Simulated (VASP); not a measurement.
# Band-edge properties of GaN, part 3 of 7

Aim: the gap of GaN, the masses at its band edges and their response to strain. The start is a computed cell from the Materials Project.

VASP 6.6.1, plane waves and PAW; the level of theory is named at each step.

Still holding for the runs below: LASPH is switched on together with spin-orbit coupling, so the change from the scalar run holds both.

So far, least gap on mesh and path (eV): step 3 (bands on a dense mesh, LDA) 0.212; step 5 (bands with spin-orbit coupling, LDA, spin-orbit coupling) 0.211.

### Step 6. Effective masses with spin-orbit coupling

Level of this step: LDA, spin-orbit coupling; plane waves and PAW (Ga_d, N) (VASP).

The masses are taken again with the coupling, at the edges of the step before.

INCAR

```
SYSTEM = GaN
PREC = Accurate
ENCUT = 520
EDIFF = 1E-08
NELM = 100
ISMEAR = 0
SIGMA = 0.02
LREAL = .FALSE.
ALGO = Normal
GGA = CA
LNONCOLLINEAR = .TRUE.
MAGMOM = 0 0 0 0 0 0
NBANDS = 30
GGA_COMPAT = .FALSE.
LASPH = .TRUE.
LSORBIT = .TRUE.
LORBIT = 11
LWAVE = .FALSE.
LCHARG = .FALSE.
KPAR = 4
```

POSCAR

```
GaN
1.0
    0.0000000000      2.1352350000      2.1352350000
    2.1352350000      0.0000000000      2.1352350000
    2.1352350000      2.1352350000      0.0000000000
Ga N
1 1
Direct
    0.0000000000      0.0000000000      0.0000000000
    0.5000000000      0.5000000000      0.5000000000
```

KPOINTS

```
Automatic mesh
0
Gamma
12 12 12
0 0 0
```

KPOINTS_OPT

```
points round the band edges
26
Reciprocal
  0.1750000000   0.1750000000   0.3500000000 1
  0.5000000000   0.5000000000   0.0000000000 1
  0.1750000000   0.1722813344   0.3472813344 1
  0.1750000000   0.1777186656   0.3527186656 1
  0.1722813344   0.1750000000   0.3472813344 1
  0.1777186656   0.1750000000   0.3527186656 1
  0.1722813344   0.1722813344   0.3500000000 1
  0.1777186656   0.1777186656   0.3500000000 1
  0.1750000000   0.1648050039   0.3398050039 1
  0.1750000000   0.1851949961   0.3601949961 1
  0.1648050039   0.1750000000   0.3398050039 1
  0.1851949961   0.1750000000   0.3601949961 1
  0.1648050039   0.1648050039   0.3500000000 1
  0.1851949961   0.1851949961   0.3500000000 1
  0.5000000000   0.4972813344  -0.0027186656 1
  0.5000000000   0.5027186656   0.0027186656 1
  0.4972813344   0.5000000000  -0.0027186656 1
  0.5027186656   0.5000000000   0.0027186656 1
  0.4972813344   0.4972813344   0.0000000000 1
  0.5027186656   0.5027186656   0.0000000000 1
  0.5000000000   0.4898050039  -0.0101949961 1
  0.5000000000   0.5101949961   0.0101949961 1
  0.4898050039   0.5000000000  -0.0101949961 1
  0.5101949961   0.5000000000   0.0101949961 1
  0.4898050039   0.4898050039   0.0000000000 1
  0.5101949961   0.5101949961   0.0000000000 1
```

PAW data sets: Ga_d and N (LDA family, release 64).

Command:

```
$ mpirun -np 4 vasp_ncl
```

The log of the run:

```text
[... set-up lines as in an earlier step ...]
 entering main loop
       N       E                     dE             d eps       ncg     rms          rms(c)
[... 11 cycles as in an earlier step ...]
DAV:  12    -0.130436308236E+02   -0.18036E-06   -0.98732E-06  5030   0.297E-02    0.168E-02
DAV:  13    -0.130436308196E+02    0.39795E-08   -0.22508E-07  5334   0.466E-03    0.168E-02
DAV:  14    -0.130436306520E+02    0.16758E-06   -0.25242E-06  6018   0.488E-02    0.144E-02
DAV:  15    -0.130436300874E+02    0.56466E-06   -0.65100E-07  5844   0.255E-02    0.817E-03
DAV:  16    -0.130436299911E+02    0.96320E-07   -0.93304E-08  6940   0.908E-03    0.621E-03
DAV:  17    -0.130436299560E+02    0.35051E-07   -0.22957E-08  4818   0.393E-03    0.523E-03
DAV:  18    -0.130436299161E+02    0.39963E-07   -0.17897E-08  4736   0.508E-03    0.355E-03
DAV:  19    -0.130436298768E+02    0.39292E-07   -0.48262E-08  5784   0.862E-03    0.119E-03
DAV:  20    -0.130436298737E+02    0.30195E-08   -0.13319E-08  3866   0.205E-03
   1 F= -.13043630E+02 E0= -.13043630E+02  d E =-.258189E-14  mag=     0.0000    -0.0000    -0.0000
 Start KPOINTS_OPT (optional k-point list driver)
k-point batch [1-26\26]
       N       E                     dE             ncg
DAV:   1     0.247522180204E+04   -0.12647E+05     1942
DAV:   2    -0.898464863787E+03   -0.33737E+04     1602
DAV:   3    -0.133613058875E+04   -0.43767E+03     1776
DAV:   4    -0.134789923128E+04   -0.11769E+02     1818
DAV:   5    -0.134806302084E+04   -0.16379E+00     1876
DAV:   6    -0.134806910082E+04   -0.60800E-02     2126
DAV:   7    -0.134806927138E+04   -0.17057E-03     2070
DAV:   8    -0.134806927348E+04   -0.20928E-05     2112
DAV:   9    -0.134806927349E+04   -0.12535E-07     1458
DAV:  10    -0.134806927349E+04    0.73669E-10     1180
```

The job ended after 25 s (4 MPI ranks of Intel Xeon Platinum 8488C (Sapphire Rapids), shared host; peak memory 0.99 GiB).

From OUTCAR (step 6):

```text
   NELECT =      18.0000    total number of electrons

 E-fermi :   7.3970

 k-point     1 :       0.0000    0.0000    0.0000
  band No.  band energies     occupation
    ...
     14       6.7619      1.00000
     15       6.8139      1.00000
     16       6.8139      1.00000
     17       6.8139      1.00000
     18       6.8139      1.00000
     19       9.2443      0.00000
     20       9.2443      0.00000
     21      21.7547      0.00000
     22      21.7547      0.00000
     23      21.7547      0.00000
    ...

  Total       -1.5247818     -1.5247818     -1.5247818     -0.0000000      0.0000000      0.0000000
  in kB     -125.4732828   -125.4732828   -125.4732828     -0.0000000      0.0000000      0.0000000
  external PRESSURE =    -125.4732828 kB  Pullay stress =       0.0000000 kB

 POSITION                                       TOTAL-FORCE (eV/Angst)
 -----------------------------------------------------------------------------------
      0.00000      0.00000      0.00000        -0.000000      0.000000     -0.000000
      2.13524      2.13524      2.13524         0.000000      0.000000      0.000000
 -----------------------------------------------------------------------------------
    total drift:                                0.000000     -0.000000     -0.000000

  FREE ENERGIE OF THE ION-ELECTRON SYSTEM (eV)
  ---------------------------------------------------
  free  energy   TOTEN  =       -13.0436298737 eV

  energy  without entropy=      -13.0436298737  energy(sigma->0) =      -13.04362987

 Spin-Orbit-Coupling matrix elements
 Ion:    1  E_soc:     -0.0099190
 Ion:    2  E_soc:     -0.0000848

 magnetization (x)
# of ion       s       p       d       tot
------------------------------------------
    1        0.000   0.000   0.000   0.000
    2       -0.000   0.000   0.000   0.000
--------------------------------------------------
tot         -0.000   0.000   0.000   0.000

 magnetization (y)
# of ion       s       p       d       tot
------------------------------------------
    1        0.000   0.000   0.000   0.000
    2       -0.000   0.000   0.000   0.000
--------------------------------------------------
tot          0.000   0.000   0.000   0.000

 magnetization (z)
# of ion       s       p       d       tot
------------------------------------------
    1        0.000   0.000  -0.000   0.000
    2        0.000   0.000   0.000   0.000
--------------------------------------------------
tot          0.000   0.000  -0.000   0.000

[... 8 parts as in an earlier step ...]

[... 9 further parts left out ...]
```

This step gave:

| Property | Result |
| --- | --- |
| SCF cycles | 20 |
| pressure | -12.55 GPa |

The spin moment in the PAW sphere vanishes on all atoms.

On-site spin-orbit energy by atom:

```csv
atom,on-site spin-orbit energy (eV)
Ga1,-0.0099
N2,-0.0001
```

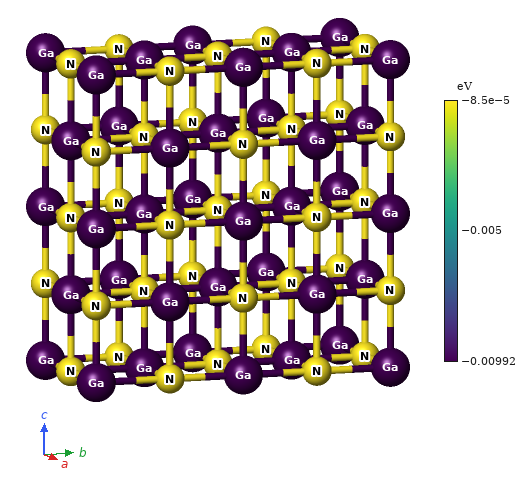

Atoms coloured by on-site spin-orbit energy. 1×2×2 conventional cells are drawn. Some periodic images of atoms are drawn too.

Central differences; holes have negative curvature. Effective masses along the Cartesian axes:

```csv
edge,band from the gap,direction,step (Å⁻¹),mass (electron masses)
VBM,-1,x,0.008,-0.4506
VBM,-2,x,0.008,-0.4506
VBM,-1,y,0.008,-0.4506
VBM,-2,y,0.008,-0.4506
VBM,-1,z,0.008,-4.214
VBM,-2,z,0.008,-4.214
VBM,-1,x,0.03,-0.4508
VBM,-2,x,0.03,-0.4508
VBM,-1,y,0.03,-0.4508
VBM,-2,y,0.03,-0.4508
VBM,-1,z,0.03,-4.211
VBM,-2,z,0.03,-4.211
CBM,1,x,0.008,0.1653
CBM,2,x,0.008,0.1653
CBM,1,y,0.008,0.1653
CBM,2,y,0.008,0.1653
CBM,1,z,0.008,0.4555
CBM,2,z,0.008,0.4555
CBM,1,x,0.03,0.166
CBM,2,x,0.03,0.166
CBM,1,y,0.03,0.166
CBM,2,y,0.03,0.166
CBM,1,z,0.03,0.4557
CBM,2,z,0.03,0.4557
```

(Part 3 of 7 ends here.)

[Lines on the potential files, build, host, timing and source positions are cut from VASP's logs without a mark.]

[Logs are printed without paths, hosts, clocks, repeated set-up lines and the standing remarks that a program may print on its own settings, such as how far it seeks lower states.]

[Hosts, paths, dates, database ids (printed as entryN), source tags and the programs' standing remarks are cut or masked in the printed files.]

[In band tables of VASP the shares of atoms and orbitals are scaled to a sum of 1 inside the atoms' spheres.]
